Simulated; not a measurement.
**Single-point calculation, with input and output: Cu**

The run: single-point calculation of Cu (1 atom in the cell). Method and program: DFT PBEsol, scalar-relativistic, plane waves, PAW, no spin polarisation.

The structure derives from a Materials Project entry. It belongs to a series of runs on one base structure; here: states by energy: transport at constant relaxation time.

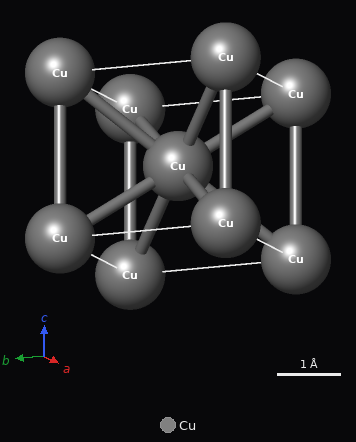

*The structure (ball-and-stick view of the cell 2 times as large as that of the calculation, set on its symmetry axes, seen at an oblique angle).*

Input file
```yaml
crystal:
  lattice:
    - [-1.44413991, 1.44413991, 1.3626454446]
    - [1.44413991, -1.44413991, 1.3626454446]
    - [1.44413991, 1.44413991, -1.3626454446]
  atoms:
    - { symbol: Cu, position: [0.0, 0.0, 0.0] }
basis:
  ecutwfc: 420
kpoints:
  mp_grid: { grid: [24, 24, 24] }
hamiltonian:
  xc: pbesol
scf:
  occupations: { method: fermi_dirac, width: 0.15 }
output:
  eigenvalues: true
  states_by_energy: {}
checkpoint:
  read: start.run
  write: ck
  compress: false
  write_wavefunctions: false
  write_every: 100000
```

Launch command:
```bash
dft run input.yaml --threads 1 --pin off --max-ram 3072MiB --backend cpu --events-out ev --progress --plain --runs-dir out
```

The program's output
```
Warning: checkpoint.read: basis.xc_grid differs: saved 2, current 1 (points along each axis for each point of the dense box; where the key is left out runs that use forces, runs that use the stress, dielectric runs by a finite field, finite-displacement phonons, runs of phonons.displacement_patterns under a GGA or a meta-GGA, phonons by method: dfpt, dielectric runs by the response, runs on support functions, runs on PAW files under a meta-GGA or a hybrid on one, runs at kind: all_electron or under a hybrid on a GGA, runs under a text's formulas of a gradient, and runs on PAW files that evaluate rPW86 or Becke's exchange or LYP's correlation can take a finer level, which can go by the root key accuracy; a number is taken as typed: the saved number, typed, holds this deck to the state's level, where the deck is accepted there); the SCF iterates at this deck's level from the saved density; a trajectory continued from that state goes on on another energy surface; basis.xc_grid: 2, typed and accepted, keeps it on the saved one
Engine: dft, x86_64-unknown-linux-gnu
Pseudopotentials: kind: paw
Pseudopotential: Cu, paw, valence charge 19, recommended cutoff 420 eV (normal), Cu.paw
Functional definition: PBEsol
  exchange = pbesol_x
  correlation = pbesol_c
Crystal: 1 atoms, lattice volume = 11.367 Å³
Basis set: ecut = 420 eV, 225 PW (Γ)
Bands: 14, of which v1, the nominal top of the filled ones, is band 10 counted from 1 (9 counted from 0)
Symmetry: 16 space group operations
Space group: I4/mmm (ITA 139), of the structure as read, at distance tolerance 2.2e-5 Å
k-points: 1063 of 13824
Non-local potential: Cu, projectors of the file, l = 0: 3, l = 1: 2, l = 2: 3, l = 3: 1
PAW form: soft (Blöchl's): semilocal exchange-correlation on the pseudo side does not see the compensation charge
PAW frozen core: Cu, regenerated for the run's functional, and the local potential with it (the file was generated under x = pbe(κ = 0.804, μ = 0.2195149727645171), c = pbe(β = 0.06672455060314922))
PAW one-centre angular grid: Cu, 590 points (default); XC on 64 Gauss nodes
Initial density: read from a saved state, or passed on in memory by an earlier SCF of this step, an earlier step, the calling program or the single point that the run made first
Initial wavefunctions: pseudopotential atomic-orbital guess
Functional: x = pbesol(κ = 0.804, μ = 0.12345679012345678), c = pbesol(β = 0.046)
iter 1 solved again at ethr=5.40e-11 eV; its pass at ethr=3.10e-3 eV (dr2=1.03e-8 eV) is discarded
SCF iter   1: F=—  HF=-6588.746039 eV  |F-HF|=—  |Δ(HF+E_count)|=         —  Δρ=1.69e-7  dr2=1.27e-12  ethr=5.40e-11  ⟨swp⟩=4.3  Hψ=132203  notcnv=0
preconditioner: auto → none  [metal: Δε(μ)=0.026 eV  Ē_g=17.656 eV  σ=0.150 eV  W_gap=0.04  n_scr=0 (ndim 8)  ℏωp=36.5 eV  f_vac=0.000  D(μ)=0.32/eV (n_scr^D=0)]
iter 2 did not close the SCF: its close was put off for the readings that it lacked (scf_convergence_deferred on its scf_iter line)
SCF iter   2: F=-6588.746039 eV  HF=-6588.746039 eV  |F-HF|=0.00e0  |Δ(HF+E_count)|=  3.91e-11  Δρ=1.24e-7  dr2=9.77e-13  ethr=1.00e-12  ⟨swp⟩=1.1  Hψ=15096  notcnv=0
iter 3 did not close the SCF: its close was put off for the readings that it lacked (scf_convergence_deferred on its scf_iter line)
SCF iter   3: F=-6588.746039 eV  HF=-6588.746039 eV  |F-HF|=9.09e-13  |Δ(HF+E_count)|=    0.00e0  Δρ=4.93e-8  dr2=1.50e-13  ethr=1.00e-12  ⟨swp⟩=1.0  Hψ=14882  notcnv=0
iter 4 did not close the SCF: its close was put off for the readings that it lacked (scf_convergence_deferred on its scf_iter line)
SCF iter   4: F=-6588.746039 eV  HF=-6588.746039 eV  |F-HF|=9.09e-13  |Δ(HF+E_count)|=  9.09e-13  Δρ=2.07e-8  dr2=2.06e-14  ethr=1.00e-12  ⟨swp⟩=1.0  Hψ=14882  notcnv=0
iter 5 did not close the SCF: its close was put off for the readings that it lacked (scf_convergence_deferred on its scf_iter line)
SCF iter   5: F=-6588.746039 eV  HF=-6588.746039 eV  |F-HF|=0.00e0  |Δ(HF+E_count)|=  9.09e-13  Δρ=1.25e-8  dr2=8.94e-15  ethr=1.00e-12  ⟨swp⟩=1.0  Hψ=14882  notcnv=0
SCF iter   6: F=-6588.746039 eV  HF=-6588.746039 eV  |F-HF|=2.73e-12  |Δ(HF+E_count)|=  9.09e-13  Δρ=4.49e-9  dr2=1.19e-15  ethr=1.00e-12  ⟨swp⟩=1.0  Hψ=34027  notcnv=0
SCF 1 converged in 6 iterations: F = -6588.746039 eV  dr2 = 1.19e-15
  greatest PAW one-centre occupation: 1.000 electrons in one spin orbital (limit 2), on the Cu atom at site 0 (counted from 0), in its partial waves of l = 0
```

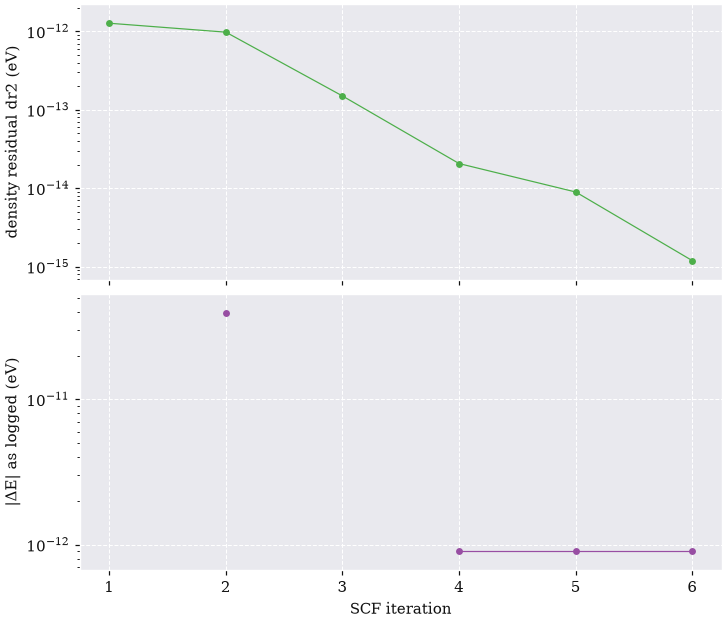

*Convergence of the self-consistent field: density residual dr2 and size of the energy change against the SCF iteration.*

The residual falls at every step.

```
NSCF: frozen V_eff on 8 k-points
SCF converged after 6 iterations
Free energy (F): -6588.746039 eV
Harris-Foulkes:  -6588.746039 eV  (|F-HF|=2.73e-12)
Internal energy: -6588.722436 eV  (E = F + TS)
E sigma→0 (E₀):  -6588.734237 eV
Entropy (-TS):   -0.023603 eV (-23.603 meV/atom)
Fermi energy:    17.421800 eV
--- Per-component energies (eV) ---
  E_band       = -347.387513
  E_kinetic    = 300.581150
  E_local      = -3978.885343  (includes V_loc(G=0)·N_el)
  E_nonlocal   = 391.238184
  E_hartree    = 1752.084972
  E_xc         = -89.343735
  E_vxc        = -115.812688  (∫ρ·V_xc dr)
  E_paw        = -1625.937881  (= ΣΔE_a)
  E_vpaw       = -448.678991  (= ΣTr[D̂ρ^β])
  E_aug_tail   = 0.000235  (compensation charges beyond the density's cutoff)
  E_ewald      = -3338.666220
  E_core_change = 0.206202  (= ΣΔE_core)
  E_smearing   = -0.023603  (= −TS)
  E_closure    = -0.000000  (closes the sum)
  Σ components = -6588.746039   (vs F -6588.746039, Δ=0.00e0)
--- Band table (eV; the first three rows and the last of 1063) ---
  k-point 0: bands = ["-94.9339", "-52.3876", "-52.3819", "-52.3819", "7.6830", "14.0570", "14.3062", "14.3062", "15.1573", "15.4235", "42.2017", "42.2017", "43.7993", "46.1977"]
  k-point 1: bands = ["-94.9336", "-52.3883", "-52.3842", "-52.3819", "7.7493", "14.0587", "14.2947", "14.3325", "15.1435", "15.4216", "41.2097", "42.1986", "43.6222", "45.3309"]
  k-point 2: bands = ["-94.9327", "-52.3908", "-52.3904", "-52.3816", "7.9472", "14.0621", "14.2612", "14.4101", "15.1060", "15.4163", "39.2272", "42.0739", "43.1936", "44.4213"]
  k-point 1062: bands = ["-94.9013", "-52.4849", "-52.4849", "-52.4757", "12.5381", "12.5955", "15.8875", "15.8875", "15.9504", "24.9634", "24.9634", "27.2428", "30.7342", "31.4259"]
```

Summary

| quantity | value |
| --- | --- |
| outcome | converged |
| space group (tolerance 0.01 Å) | I4/mmm (139) |
| electrons treated | 19 |
| free energy | −6588.7460 eV |
| Fermi energy | 17.422 eV |
| gap on the k-point mesh | none (metallic) |
| hardware | 1 thread of Intel Xeon (Granite Rapids), 64 GiB of memory available, shared host |
| wall time | 11 min |
| peak memory | 1.5 GiB |

Notes

Results for this metal are sensitive to the k-point mesh.
